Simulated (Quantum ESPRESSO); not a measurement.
# H (I4/mmm): converging a phonon run, part 5 of 8

Wanted: convergence of the phonon frequencies of H (I4/mmm).

Quantum ESPRESSO 7.5; DFT LDA, scalar-relativistic, plane waves, PseudoDojo norm-conserving pseudopotentials.

So far. Step 29 (Zone-centre response, k mesh 12×12×12): The highest optical mode lies at 4071.8 cm⁻¹, +0.0 from the run before, and the lowest at 215.1 cm⁻¹. Step 31 (Linear response at Γ, k mesh 16×16×16): The highest optical mode lies at 4071.8 cm⁻¹, +0.0 from the run before, and the lowest at 215.1 cm⁻¹. The relaxed cell has a = 2.812, c = 3.857 Å (conventional setting).

## (32) The series together: k divisions

No sum rule. Series, by row:

```
k divisions (longest)  mode 1 (cm⁻¹)  mode 2 (cm⁻¹)  mode 3 (cm⁻¹)  mode 4 (cm⁻¹)  mode 5 (cm⁻¹)  mode 6 (cm⁻¹)  mean ε∞  pressure (GPa)  CPU time (s)
                    2          -1.67          -1.67          -1.31          837.6          837.6           4160    2.893            6.14          11.8
                    3           0.23           0.23           0.76          76.44          76.44           4068    1.909           -0.32          13.7
                    4          -1.86          -1.86          -0.81          218.9          218.9           4072    2.027           -0.03          17.8
                    6          -0.83          -0.83           0.82          214.9          214.9           4072    2.014           -0.03          26.8
                    8           1.02           1.02           1.24            215            215           4072    2.015           -0.03          45.5
                   12          -0.76          -0.76           0.64          215.1          215.1           4072    2.015           -0.03         105.2
                   16           0.63           0.63           1.01          215.1          215.1           4072    2.015           -0.03           220
```

Shifts of the modes along the series. Frequency less that of the tightest run against k divisions:

| k divisions | optical mode 1 (cm⁻¹) | optical mode 3 (cm⁻¹) |
| --- | --- | --- |
| 2.00 | 622 | 88.2 |
| 3.00 | -139 | -3.66 |
| 4.00 | 3.83 | -0.25 |
| 6.00 | -0.18 | -0.04 |
| 8.00 | -0.09 | 0 |
| 12.00 | -0.01 | 0 |
| 16.00 | 0 | 0 |

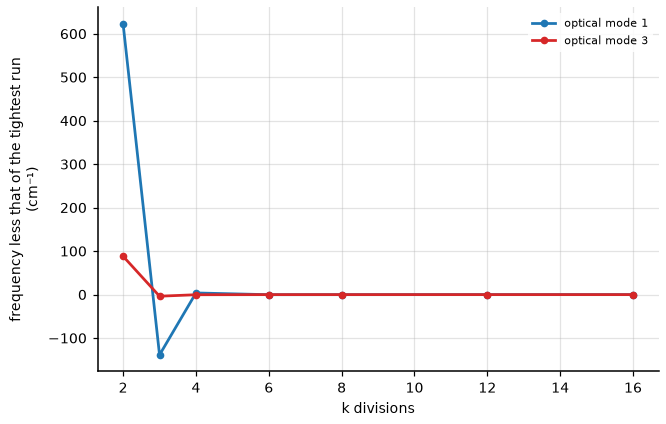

Frequency less that of the tightest run, plotted against k divisions.

The loosest runs are far off; in its optical modes the run next to the reference lies 0.01 cm⁻¹ from it.

## (33) Self-consistent run for the response, ecutrho 296 Ry

Input file scf.in:

```
&CONTROL
  calculation = 'scf'
  prefix      = 'x'
  outdir      = './tmp'
  pseudo_dir  = './pseudo'
  tprnfor     = .true.
  tstress     = .true.
/
&SYSTEM
  ibrav       = 0
  nat         = 2
  ntyp        = 1
  ecutwfc     = 74.0
  occupations = 'fixed'
  nbnd        = 3
/
&ELECTRONS
  conv_thr         = 1.0d-12
  mixing_beta      = 0.7
  electron_maxstep = 100
/
ATOMIC_SPECIES
 H       1.0080  H.upf
CELL_PARAMETERS angstrom
    -1.405886566    1.405886566    1.928668408
     1.405886566   -1.405886566    1.928668408
     1.405886566    1.405886566   -1.928668408
ATOMIC_POSITIONS crystal
 H      0.900180838   0.900180838   0.000000000
 H      0.099819162   0.099819162   0.000000000
K_POINTS automatic
 12 12 12 0 0 0
```

Command:

```bash
$ OMP_NUM_THREADS=1 mpirun -n 4 pw.x -nk 4 -in scf.in > scf.out
```

The log of the run:

```text
[banners, grids, parts of the stress and lines that vanish by symmetry left out]
[banner, memory and clock lines left out]
Program PWSCF v.7.5

[...]
kinetic-energy cutoff     =      74.0000  Ry
     charge density cutoff     =     296.0000  Ry
     scf convergence threshold =      1.0E-12
[...]
Exchange-correlation= SLA  PW   NOGX NOGC
                           (   1   4   0   0   0   0   0)
[...]
16 Sym. Ops., with inversion, found
[...]
number of k points=   163
[...]
End of self-consistent calculation
[...]
highest occupied, lowest unoccupied level (ev):    -6.1158    1.0683
!    total energy              =      -2.28349383 Ry
[...]
convergence has been achieved in   7 iterations
[...]
atom    1 type  1   force =     0.00000000    0.00000000   -0.00000768
     atom    2 type  1   force =    -0.00000000   -0.00000000    0.00000768
     Total force =     0.000011     Total SCF correction =     0.000000
[...]
total   stress  (Ry/bohr**3)                   (kbar)     P=       -0.30
[...]
XML data file, charge density, pseudopotentials, collected wavefunctions
```

Run time: 3.8 s. Hardware: 4 MPI ranks of Arm Neoverse N1, shared host.

## (34) Linear response at Γ, ecutrho 296 Ry

The density cutoff sets the real-space grid. Four times the wave cutoff is exact for the density of norm-conserving files; finer grids help exchange and correlation, core corrections and augmentation charges.

It starts from a fresh copy of the ground state of step 33.

Input file ph.in:

```
phonons
&INPUTPH
  prefix = 'x'
  outdir = './tmp'
  fildyn = 's.dyn'
  tr2_ph = 1.0d-18
  epsil  = .true.
/
0.000000000000 0.000000000000 0.000000000000
```

Command:

```bash
$ OMP_NUM_THREADS=1 mpirun -n 4 ph.x -nk 4 -in ph.in > ph.out
```

The log of the run:

```text
[banners, grids, parts of the stress and lines that vanish by symmetry left out]
[banner, memory and clock lines left out]
Program PHONON v.7.5

[...]
Exchange-correlation= PW
                           (   1   4   0   0   0   0   0)
[...]
kinetic-energy cut-off    =      74.0000  Ry
     charge density cut-off    =     296.0000  Ry
     convergence threshold     =      1.0E-18
[...]
Exchange-correlation= PW
                           (   1   4   0   0   0   0   0)
[...]
q = (   0.0000000   0.0000000   0.0000000 )
     17 Sym.Ops. (with q -> -q+G )
     G cutoff =  205.4392  (   8871 G-vectors)     FFT grid: ( 30, 30, 30)
     number of k points=   163
[...]
Mode symmetry, D_4h(4/mmm) point group:
[...]
Dielectric constant
[...]
End of electric fields calculation
          Dielectric constant in cartesian axis
          (       1.877751004       0.000000000       0.000000000 )
[...]
atom    2  H     Mean Z*:        0.00002
      Ex  (        0.00002       -0.00000       -0.00000 )
      Ey  (       -0.00000        0.00002       -0.00000 )
      Ez  (        0.00000        0.00000        0.00001 )
          Effective charges Sum: Mean:        0.00003
[...]
Effective charges (d Force / dE) in cartesian axis with asr applied:
           atom    1  H     Mean Z*:        0.00000
[...]
atom    2  H     Mean Z*:       -0.00000
[...]
q = (    0.000000000   0.000000000   0.000000000 )
[...]
freq (    1) =      -0.022659 [THz] =      -0.755837 [cm-1]
     freq (    2) =      -0.022659 [THz] =      -0.755837 [cm-1]
     freq (    3) =       0.019240 [THz] =       0.641786 [cm-1]
     freq (    4) =       6.448842 [THz] =     215.110229 [cm-1]
     freq (    5) =       6.448842 [THz] =     215.110229 [cm-1]
     freq (    6) =     122.070774 [THz] =    4071.842743 [cm-1]
[...]
Mode symmetry, D_4h(4/mmm) point group:
     freq (   1-   2) =         -0.8  [cm-1]   --> E_u  X_5' M_5'  I
     freq (   3-   3) =          0.6  [cm-1]   --> A_2u X_4' M_4'  I
     freq (   4-   5) =        215.1  [cm-1]   --> E_g  X_5  M_5   R
     freq (   6-   6) =       4071.8  [cm-1]   --> A_1g X_1  M_1   R
```

Elapsed: 22 s, on 4 MPI ranks.

The highest optical mode lies at 4071.8 cm⁻¹, and the lowest at 215.1 cm⁻¹.

## (35) Self-consistent run for the response, ecutrho 444 Ry

scf.in: that of step 33 with these lines changed.

```diff
@@ -13,2 +13,3 @@
   ecutwfc     = 74.0
+  ecutrho     = 444.0
   occupations = 'fixed'
```

Command:

```bash
$ OMP_NUM_THREADS=1 mpirun -n 4 pw.x -nk 4 -in scf.in > scf.out
```

The log of the run:

```text
[banners, grids, parts of the stress and lines that vanish by symmetry left out]
[banner, memory and clock lines left out]
Program PWSCF v.7.5

[...]
kinetic-energy cutoff     =      74.0000  Ry
     charge density cutoff     =     444.0000  Ry
     scf convergence threshold =      1.0E-12
[...]
Exchange-correlation= SLA  PW   NOGX NOGC
                           (   1   4   0   0   0   0   0)
[...]
16 Sym. Ops., with inversion, found
[...]
number of k points=   163
[...]
End of self-consistent calculation
[...]
highest occupied, lowest unoccupied level (ev):    -6.1158    1.0683
!    total energy              =      -2.28349383 Ry
[...]
convergence has been achieved in   7 iterations
[...]
atom    1 type  1   force =     0.00000000    0.00000000   -0.00000768
     atom    2 type  1   force =    -0.00000000   -0.00000000    0.00000768
     Total force =     0.000011     Total SCF correction =     0.000000
[...]
total   stress  (Ry/bohr**3)                   (kbar)     P=       -0.30
[...]
XML data file, charge density, pseudopotentials, collected wavefunctions
```

Wall time 3.9 s (4 MPI ranks).

## (36) Zone-centre response, ecutrho 444 Ry

It starts from a fresh copy of the ground state of step 35.

ph.in is that of step 34.

Command:

```bash
$ OMP_NUM_THREADS=1 mpirun -n 4 ph.x -nk 4 -in ph.in > ph.out
```

The log of the run:

```text
[banners, grids, parts of the stress and lines that vanish by symmetry left out]
[banner, memory and clock lines left out]
Program PHONON v.7.5

[...]
Exchange-correlation= PW
                           (   1   4   0   0   0   0   0)
[...]
kinetic-energy cut-off    =      74.0000  Ry
     charge density cut-off    =     444.0000  Ry
     convergence threshold     =      1.0E-18
[...]
Exchange-correlation= PW
                           (   1   4   0   0   0   0   0)
[...]
q = (   0.0000000   0.0000000   0.0000000 )
     17 Sym.Ops. (with q -> -q+G )
     G cutoff =  308.1588  (  16273 G-vectors)     FFT grid: ( 36, 36, 36)
     G cutoff =  205.4392  (   8871 G-vectors)  smooth grid: ( 30, 30, 30)
     number of k points=   163
[...]
Mode symmetry, D_4h(4/mmm) point group:
[...]
Dielectric constant
[...]
End of electric fields calculation
          Dielectric constant in cartesian axis
[...]
atom    2  H     Mean Z*:        0.00002
      Ex  (        0.00002        0.00000       -0.00000 )
      Ey  (        0.00000        0.00002        0.00000 )
      Ez  (       -0.00000       -0.00000        0.00001 )
          Effective charges Sum: Mean:        0.00003
[...]
Effective charges (d Force / dE) in cartesian axis with asr applied:
           atom    1  H     Mean Z*:        0.00000
[...]
atom    2  H     Mean Z*:        0.00000
[...]
q = (    0.000000000   0.000000000   0.000000000 )
[...]
freq (    1) =      -0.022664 [THz] =      -0.755976 [cm-1]
     freq (    2) =      -0.022664 [THz] =      -0.755976 [cm-1]
     freq (    3) =       0.018700 [THz] =       0.623753 [cm-1]
     freq (    4) =       6.448842 [THz] =     215.110215 [cm-1]
     freq (    5) =       6.448842 [THz] =     215.110215 [cm-1]
     freq (    6) =     122.070775 [THz] =    4071.842751 [cm-1]
[...]
Mode symmetry, D_4h(4/mmm) point group:
     freq (   1-   2) =         -0.8  [cm-1]   --> E_u  X_5' M_5'  I
     freq (   3-   3) =          0.6  [cm-1]   --> A_2u X_4' M_4'  I
     freq (   4-   5) =        215.1  [cm-1]   --> E_g  X_5  M_5   R
     freq (   6-   6) =       4071.8  [cm-1]   --> A_1g X_1  M_1   R
```

It took 24 s on 4 MPI ranks.

The highest optical mode lies at 4071.8 cm⁻¹, +0.0 from the run before, and the lowest at 215.1 cm⁻¹.

## (37) Ground state, ecutrho 592 Ry

scf.in: that of step 35 with these lines changed.

```diff
@@ -13,3 +13,3 @@
   ecutwfc     = 74.0
-  ecutrho     = 444.0
+  ecutrho     = 592.0
   occupations = 'fixed'
```

Command:

```bash
$ OMP_NUM_THREADS=1 mpirun -n 4 pw.x -nk 4 -in scf.in > scf.out
```

The log of the run:

```text
[banners, grids, parts of the stress and lines that vanish by symmetry left out]
[banner, memory and clock lines left out]
Program PWSCF v.7.5

[...]
kinetic-energy cutoff     =      74.0000  Ry
     charge density cutoff     =     592.0000  Ry
     scf convergence threshold =      1.0E-12
[...]
Exchange-correlation= SLA  PW   NOGX NOGC
                           (   1   4   0   0   0   0   0)
[...]
16 Sym. Ops., with inversion, found
[...]
number of k points=   163
[...]
End of self-consistent calculation
[...]
highest occupied, lowest unoccupied level (ev):    -6.1158    1.0683
!    total energy              =      -2.28349383 Ry
[...]
convergence has been achieved in   7 iterations
[...]
atom    1 type  1   force =     0.00000000    0.00000000   -0.00000768
     atom    2 type  1   force =    -0.00000000   -0.00000000    0.00000768
     Total force =     0.000011     Total SCF correction =     0.000000
[...]
total   stress  (Ry/bohr**3)                   (kbar)     P=       -0.30
[...]
XML data file, charge density, pseudopotentials, collected wavefunctions
```

It took 4.1 s on 4 MPI ranks; 16 s of CPU time.

## (38) Linear response at Γ, ecutrho 592 Ry

It starts from a fresh copy of the ground state of step 37.

ph.in is that of step 36.

Command:

```bash
$ OMP_NUM_THREADS=1 mpirun -n 4 ph.x -nk 4 -in ph.in > ph.out
```

The log of the run:

```text
[banners, grids, parts of the stress and lines that vanish by symmetry left out]
[banner, memory and clock lines left out]
Program PHONON v.7.5

[...]
Exchange-correlation= PW
                           (   1   4   0   0   0   0   0)
[...]
kinetic-energy cut-off    =      74.0000  Ry
     charge density cut-off    =     592.0000  Ry
     convergence threshold     =      1.0E-18
[...]
Exchange-correlation= PW
                           (   1   4   0   0   0   0   0)
[...]
q = (   0.0000000   0.0000000   0.0000000 )
     17 Sym.Ops. (with q -> -q+G )
     G cutoff =  410.8784  (  25061 G-vectors)     FFT grid: ( 45, 45, 45)
     G cutoff =  205.4392  (   8871 G-vectors)  smooth grid: ( 30, 30, 30)
     number of k points=   163
[...]
Mode symmetry, D_4h(4/mmm) point group:
[...]
Dielectric constant
[...]
End of electric fields calculation
          Dielectric constant in cartesian axis
[...]
atom    2  H     Mean Z*:        0.00002
      Ex  (        0.00002       -0.00000       -0.00000 )
      Ey  (       -0.00000        0.00002       -0.00000 )
      Ez  (       -0.00000       -0.00000        0.00001 )
          Effective charges Sum: Mean:        0.00003
[...]
Effective charges (d Force / dE) in cartesian axis with asr applied:
           atom    1  H     Mean Z*:        0.00000
[...]
atom    2  H     Mean Z*:       -0.00000
[...]
q = (    0.000000000   0.000000000   0.000000000 )
[...]
freq (    1) =      -0.022604 [THz] =      -0.753993 [cm-1]
     freq (    2) =      -0.022604 [THz] =      -0.753993 [cm-1]
     freq (    3) =       0.018117 [THz] =       0.604324 [cm-1]
     freq (    4) =       6.448842 [THz] =     215.110219 [cm-1]
     freq (    5) =       6.448842 [THz] =     215.110219 [cm-1]
     freq (    6) =     122.070775 [THz] =    4071.842768 [cm-1]
[...]
Mode symmetry, D_4h(4/mmm) point group:
     freq (   1-   2) =         -0.8  [cm-1]   --> E_u  X_5' M_5'  I
     freq (   3-   3) =          0.6  [cm-1]   --> A_2u X_4' M_4'  I
     freq (   4-   5) =        215.1  [cm-1]   --> E_g  X_5  M_5   R
     freq (   6-   6) =       4071.8  [cm-1]   --> A_1g X_1  M_1   R
```

Run time: 26 s. Hardware: 4 MPI ranks.

The highest optical mode lies at 4071.8 cm⁻¹, +0.0 from the run before, and the lowest at 215.1 cm⁻¹.

## (39) Ground state, ecutrho 740 Ry

scf.in: that of step 37 with these lines changed.

```diff
@@ -13,3 +13,3 @@
   ecutwfc     = 74.0
-  ecutrho     = 592.0
+  ecutrho     = 740.0
   occupations = 'fixed'
```

Command:

```bash
$ OMP_NUM_THREADS=1 mpirun -n 4 pw.x -nk 4 -in scf.in > scf.out
```

The log of the run:

```text
[banners, grids, parts of the stress and lines that vanish by symmetry left out]
[banner, memory and clock lines left out]
Program PWSCF v.7.5

[...]
kinetic-energy cutoff     =      74.0000  Ry
     charge density cutoff     =     740.0000  Ry
     scf convergence threshold =      1.0E-12
[...]
Exchange-correlation= SLA  PW   NOGX NOGC
                           (   1   4   0   0   0   0   0)
[...]
16 Sym. Ops., with inversion, found
[...]
number of k points=   163
[...]
End of self-consistent calculation
[...]
highest occupied, lowest unoccupied level (ev):    -6.1158    1.0683
!    total energy              =      -2.28349383 Ry
[...]
convergence has been achieved in   7 iterations
[...]
atom    1 type  1   force =    -0.00000000   -0.00000000   -0.00000768
     atom    2 type  1   force =     0.00000000    0.00000000    0.00000768
     Total force =     0.000011     Total SCF correction =     0.000000
[...]
total   stress  (Ry/bohr**3)                   (kbar)     P=       -0.30
[...]
XML data file, charge density, pseudopotentials, collected wavefunctions
```

Elapsed: 4.2 s, on 4 MPI ranks.

## (40) Zone-centre response, ecutrho 740 Ry

It starts from a fresh copy of the ground state of step 39.

ph.in is that of step 38.

Command:

```bash
$ OMP_NUM_THREADS=1 mpirun -n 4 ph.x -nk 4 -in ph.in > ph.out
```

The log of the run:

```text
[banners, grids, parts of the stress and lines that vanish by symmetry left out]
[banner, memory and clock lines left out]
Program PHONON v.7.5

[...]
Exchange-correlation= PW
                           (   1   4   0   0   0   0   0)
[...]
kinetic-energy cut-off    =      74.0000  Ry
     charge density cut-off    =     740.0000  Ry
     convergence threshold     =      1.0E-18
[...]
Exchange-correlation= PW
                           (   1   4   0   0   0   0   0)
[...]
q = (   0.0000000   0.0000000   0.0000000 )
     17 Sym.Ops. (with q -> -q+G )
     G cutoff =  513.5980  (  35035 G-vectors)     FFT grid: ( 45, 45, 45)
     G cutoff =  205.4392  (   8871 G-vectors)  smooth grid: ( 30, 30, 30)
     number of k points=   163
[...]
Mode symmetry, D_4h(4/mmm) point group:
[...]
Dielectric constant
[...]
End of electric fields calculation
          Dielectric constant in cartesian axis
[...]
atom    2  H     Mean Z*:        0.00002
      Ex  (        0.00002        0.00000        0.00000 )
      Ey  (        0.00000        0.00002        0.00000 )
      Ez  (        0.00000        0.00000        0.00001 )
          Effective charges Sum: Mean:        0.00003
[...]
Effective charges (d Force / dE) in cartesian axis with asr applied:
           atom    1  H     Mean Z*:        0.00000
[...]
atom    2  H     Mean Z*:       -0.00000
[...]
q = (    0.000000000   0.000000000   0.000000000 )
[...]
freq (    1) =      -0.022604 [THz] =      -0.753992 [cm-1]
     freq (    2) =      -0.022604 [THz] =      -0.753992 [cm-1]
     freq (    3) =       0.018117 [THz] =       0.604325 [cm-1]
     freq (    4) =       6.448842 [THz] =     215.110219 [cm-1]
     freq (    5) =       6.448842 [THz] =     215.110219 [cm-1]
     freq (    6) =     122.070775 [THz] =    4071.842768 [cm-1]
[...]
Mode symmetry, D_4h(4/mmm) point group:
     freq (   1-   2) =         -0.8  [cm-1]   --> E_u  X_5' M_5'  I
     freq (   3-   3) =          0.6  [cm-1]   --> A_2u X_4' M_4'  I
     freq (   4-   5) =        215.1  [cm-1]   --> E_g  X_5  M_5   R
     freq (   6-   6) =       4071.8  [cm-1]   --> A_1g X_1  M_1   R
```

Wall time 26 s (4 MPI ranks); 1.7 min of CPU time.

The highest optical mode lies at 4071.8 cm⁻¹, +0.0 from the run before, and the lowest at 215.1 cm⁻¹.

## (41) Ground state, ecutrho 888 Ry

scf.in: that of step 39 with these lines changed.

```diff
@@ -13,3 +13,3 @@
   ecutwfc     = 74.0
-  ecutrho     = 740.0
+  ecutrho     = 888.0
   occupations = 'fixed'
```

Command:

```bash
$ OMP_NUM_THREADS=1 mpirun -n 4 pw.x -nk 4 -in scf.in > scf.out
```

The log of the run:

```text
[banners, grids, parts of the stress and lines that vanish by symmetry left out]
[banner, memory and clock lines left out]
Program PWSCF v.7.5

[...]
kinetic-energy cutoff     =      74.0000  Ry
     charge density cutoff     =     888.0000  Ry
     scf convergence threshold =      1.0E-12
[...]
Exchange-correlation= SLA  PW   NOGX NOGC
                           (   1   4   0   0   0   0   0)
[...]
16 Sym. Ops., with inversion, found
[...]
number of k points=   163
[...]
End of self-consistent calculation
[...]
highest occupied, lowest unoccupied level (ev):    -6.1158    1.0683
!    total energy              =      -2.28349383 Ry
[...]
convergence has been achieved in   7 iterations
[...]
atom    1 type  1   force =    -0.00000000   -0.00000000   -0.00000768
     atom    2 type  1   force =     0.00000000    0.00000000    0.00000768
     Total force =     0.000011     Total SCF correction =     0.000000
[...]
total   stress  (Ry/bohr**3)                   (kbar)     P=       -0.30
[...]
XML data file, charge density, pseudopotentials, collected wavefunctions
```

The job ended after 4.2 s (4 MPI ranks; 16 s of CPU time).

(Continued in part 6 of 8.)

[Host names and launcher messages were left out of these logs when they were recorded.]

[Logs are printed without paths, hosts, clocks, repeated set-up lines and the standing remarks that a program may print on its own settings, such as how far it seeks lower states.]

[Hosts, paths, dates, database ids (printed as entryN), source tags and the programs' standing remarks are cut or masked in the printed files.]
